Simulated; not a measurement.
# C2 (triplet): inputs that go wrong at distance C1–C2 = 1.046 Å

4 inputs are run for C2 (triplet) as typed; the log has to tell whether the result can be used and what must change.

The runs use an electronic-structure code, Gaussian basis; the settings change from run to run.

21 further runs of the same task are left out: 1 for a known fault of the program, 15 that didn't finish, 5 set aside as unsound or not needed.

### Step 1. The geometry

The geometry derives from a PBE0/def2-TZVP stationary point (not a proven minimum). One bond is set to the value named and the two fragments are kept rigid.

2 atoms, charge 0, spin multiplicity 3.

Atoms are counted from 1 here; the program's logs count them from 0.

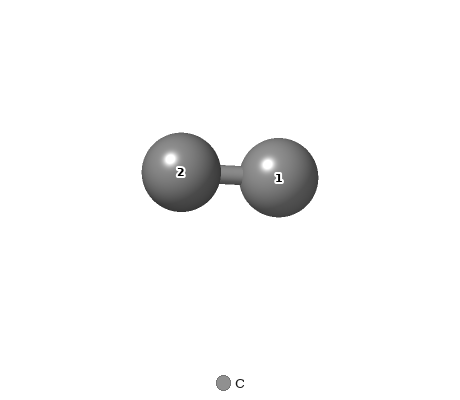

The structure; carbon grey; atoms are numbered from 1 in the order of the file.

### Step 2. Input 1

in.yaml

```yaml
crystal:
  periodic: [false, false, false]
  atoms:
    - {symbol: C, position_ang: [0.050000, 0.300000, 1.046000]}
    - {symbol: C, position_ang: [0.000000, 0.000000, 1.046000]}
basis:
  gaussian: {orbitals: 6-31G}
magnetization: {spin_polarized: true, initial_magnetization: 2}
correlation: {method: bccd_t, electrons: outside_noble_gas}
```

The run is started by

```bash
> dft run in.yaml --threads 1 --pin off --events-out ev --progress --plain --max-ram 2393MiB
```

What it wrote:

```text
Functional definition: HF
  name "HF"
  cite "Fock, Z. Phys. 61, 126 (1930) doi:10.1007/BF01340294"
  parent pbe
  exchange = exact_x
  correlation = 0
249 factors; integrals over basis functions are off by at most 6.2e-5 eV
mean field evaluation 1: about -1611.1023 eV, gradient 1.2e1 eV
mean field evaluation 2: about -1611.2842 eV, gradient 1.2e1 eV
mean field evaluation 4: about -1611.9308 eV, gradient 3.5e-1 eV
mean field evaluation 8: about -1611.9322 eV, gradient 4.5e-6 eV
mean field evaluation 16: about -1613.2920 eV, gradient 3.2e-1 eV
mean field evaluation 32: about -1611.9322 eV, gradient 9.9e-5 eV
mean field evaluation 64: about -1613.2935 eV, gradient 1.6e-2 eV
mean field evaluation 96: about -1608.6123 eV, gradient 5.2e-3 eV
mean field evaluation 128: about -1608.6080 eV, gradient 1.1e-1 eV
a density is far from that of the atoms, so the factors are made again for it
264 factors; integrals over basis functions are off by at most 8.9e-6 eV
mean field evaluation 160: about -1611.9323 eV, gradient 3.3e-3 eV
mean field evaluation 192: about -1613.2921 eV, gradient 1.6e-2 eV
mean field evaluation 224: about -1613.2921 eV, gradient 5.2e-3 eV
mean field -1613.29208810 eV, -59.2873907091 hartree, gradient 6.0e-7 eV, S^2 2.001339; 8 other end points of the search recorded, 0 dependent functions left out
determinant -1613.29208810 eV, -59.2873907091 hartree, with singles and doubles -1614.88470603 eV, -59.3459183384 hartree
determinant -1611.93232107 eV, -59.2374201925 hartree, with singles and doubles -1613.57823912 eV, -59.2979065649 hartree
determinant -1610.00028054 eV, -59.1664190126 hartree, with singles and doubles -1611.58195562 eV, -59.2245444997 hartree
2 core orbitals not correlated: weight in the atoms' cores, before any rotation towards them, 0.997 or more for the frozen orbitals, at most 0.003 for the correlated occupied ones
reference -1613.29208810 eV, -59.2873907091 hartree; 5, 3 occupied and 11, 13 virtual orbitals, 264 factors
second order -1.38883818 eV of doubles, -0.00000000 eV of singles
cycle   1  -1.59212808 eV  change    4.9e-4 eV  update   2.2e-4
cycle   2  -1.59208390 eV  change    4.4e-5 eV  update   3.9e-5
cycle   3  -1.59209003 eV  change   -6.1e-6 eV  update   8.4e-6
cycle   4  -1.59209206 eV  change   -2.0e-6 eV  update   1.8e-6
perturbative correction -0.00726538 eV, -0.0002669978 hartree
Total energy: -1614.89144554 eV, -59.3461660109 hartree
```

Run time: 0.51 s. Hardware: 1 thread of Arm Neoverse V2, shared host.

Diagnosis: The run converged, which proves nothing about the input. One atom lies on top of another. The shortest distance is 0.30 Å, against 1.05 Å in the geometry of step 1. Its energy belongs to another geometry. To mend it, restore its position.

### Step 3. Input 2

in.yaml

```yaml
crystal:
  periodic: [false, false, false]
  atoms:
    - {symbol: C, position_ang: [0.000000, 0.000000, 0.000000]}
    - {symbol: C, position_ang: [0.000000, 0.000000, 1.046000]}
basis:
  gaussian: {orbitals: 6-31G}
magnetization: {spin_polarized: false, initial_magnetization: 2}
correlation: {method: fic_mrcisd_q, electrons: all}
scf: {lower_state_search: off}
```

Same command.

What it wrote:

```text
Error: this correlation method needs an active space: name one as the reference
```

It took 0.03 s on 1 thread of Arm Neoverse V2, shared host.

Diagnosis: The run was refused. This method needs an active space and has none. To mend it, add an active_space block.

### Step 4. Input 3

in.yaml

```yaml
crystal:
  periodic: [false, false, false]
  atoms:
    - {symbol: C, position_ang: [0.000000, 0.000000, 0.000000]}
    - {symbol: C, position_ang: [0.000000, 0.000000, 1.046000]}
basis:
  gaussian: {orbitals: 6-31G}
magnetization: {spin_polarized: false, initial_magnetization: 2}
correlation: {active_space: {window: {electrons: 4, orbitals: 4}, states: [{multiplicity: 3, weights: [1, 1]}], root: 2}}
```

The command is unchanged.

What it wrote:

```text
Error: the active space averages no state 2, counted from zero
```

Run time: 0.03 s. Hardware: 1 thread of Arm Neoverse V2, shared host.

**Diagnosis.** The run was refused. The root asked for lies beyond the states averaged. To mend it, average more states or name a lower root.

### Step 5. Input 4

in.yaml

```yaml
crystal:
  periodic: [false, false, false]
  atoms:
    - {symbol: C, position_ang: [0.300000, 0.050000, 1.046000]}
    - {symbol: C, position_ang: [0.000000, 0.000000, 1.046000]}
basis:
  gaussian: {orbitals: def2-SVPD}
magnetization: {spin_polarized: true, initial_magnetization: 2}
hamiltonian: {xc: {name: B3LYP}}
correlation: {method: ccsd, electrons: all}
scf: {omitted_lower_state_checks: [cluster_reference]}
output: {forces: true}
```

Same command.

What it wrote:

```text
Functional definition: B3LYP
  name "B3LYP"
  cite "Stephens, Devlin, Chabalowski & Frisch, J. Phys. Chem. 98, 11623 (1994) doi:10.1021/j100096a001"
  cite "Becke, Phys. Rev. A 38, 3098 (1988) doi:10.1103/PhysRevA.38.3098"
  cite "Lee, Yang & Parr, Phys. Rev. B 37, 785 (1988) doi:10.1103/PhysRevB.37.785"
  cite "Vosko, Wilk & Nusair, Can. J. Phys. 58, 1200 (1980) doi:10.1139/p80-159"
  parameter a0 = 0.2
  parameter ax = 0.72
  parameter ac = 0.81
  exchange = (1 - a0 - ax)*slater_x + ax*b88_x + a0*exact_x
  correlation = (1 - ac)*vwn_rpa_c + ac*lyp_c
these checks for a lower state are left out or cut short: cluster_reference
405 factors; integrals over basis functions are off by at most 3.6e-5 eV
mean field evaluation 1: about -1623.4192 eV, gradient 2.2e1 eV
mean field evaluation 2: about -1623.4122 eV, gradient 2.2e1 eV
mean field evaluation 4: about -1625.2503 eV, gradient 1.5e-1 eV
mean field evaluation 8: about -1625.2492 eV, gradient 1.7e-3 eV
mean field evaluation 16: about -1625.2492 eV, gradient 1.8e-6 eV
a density is far from that of the atoms, so the factors are made again for it
428 factors; integrals over basis functions are off by at most 2.3e-5 eV
mean field evaluation 32: about -1625.2492 eV, gradient 3.0e-5 eV
mean field -1625.24916600 eV, -59.7268052170 hartree, gradient 7.1e-6 eV, S^2 2.001610; 1 other end points of the search recorded, 0 dependent functions left out
reference -1614.19624096 eV, -59.3206177138 hartree; 7, 5 occupied and 33, 35 virtual orbitals, 428 factors
second order -3.37622710 eV of doubles, -0.11373664 eV of singles
cycle   1  -3.74031472 eV  change   -2.5e-1 eV  update   2.3e-2
cycle   2  -3.80404630 eV  change   -6.4e-2 eV  update   6.5e-3
cycle   3  -3.80363243 eV  change    4.1e-4 eV  update   1.1e-3
cycle   4  -3.80341378 eV  change    2.2e-4 eV  update   2.5e-4
cycle   5  -3.80341833 eV  change   -4.5e-6 eV  update   8.1e-5
cycle   6  -3.80342209 eV  change   -3.8e-6 eV  update   2.6e-5
cycle   7  -3.80342019 eV  change    1.9e-6 eV  update   4.8e-6
cycle   8  -3.80341995 eV  change    2.4e-7 eV  update   6.1e-7
the calculation of the forces begins
Total energy: -1617.99966091 eV, -59.4603908188 hartree
Atom 0 at     0.300000     0.050000     1.046000 Å, force  3149.747893   524.957982    -0.000000 eV/Å
Atom 1 at     0.000000     0.000000     1.046000 Å, force -3149.747893  -524.957982     0.000000 eV/Å
Dipole moment:    -0.000000    -0.000000    -0.000000 e Å
Checks for a lower state left out: cluster_reference
```

It took 2.5 s on 1 thread of Arm Neoverse V2, shared host.

What is wrong: The run converged, which proves nothing about the input. One atom lies on top of another. The shortest distance is 0.30 Å, against 1.05 Å in the geometry of step 1. Its energy belongs to another geometry. Cure: restore its position.

### Step 6. Summary

```tsv
input	level	ended	cause	time
1	BCCD(T) on UHF/6-31G	converged	one atom lies on top of another	0.51 s
2	'fic_mrcisd_q'/6-31G	refused	this method needs an active space and has none	0.03 s
3	CASSCF(4,4)/6-31G	refused	the root asked for lies beyond the states averaged	0.03 s
4	CCSD/def2-SVPD	converged	one atom lies on top of another	2.5 s
```

2 converged, 2 refused. The input that converges on a wrong geometry or spin is the dangerous one: no error points at it, so geometry and ⟨S²⟩ have to be checked.
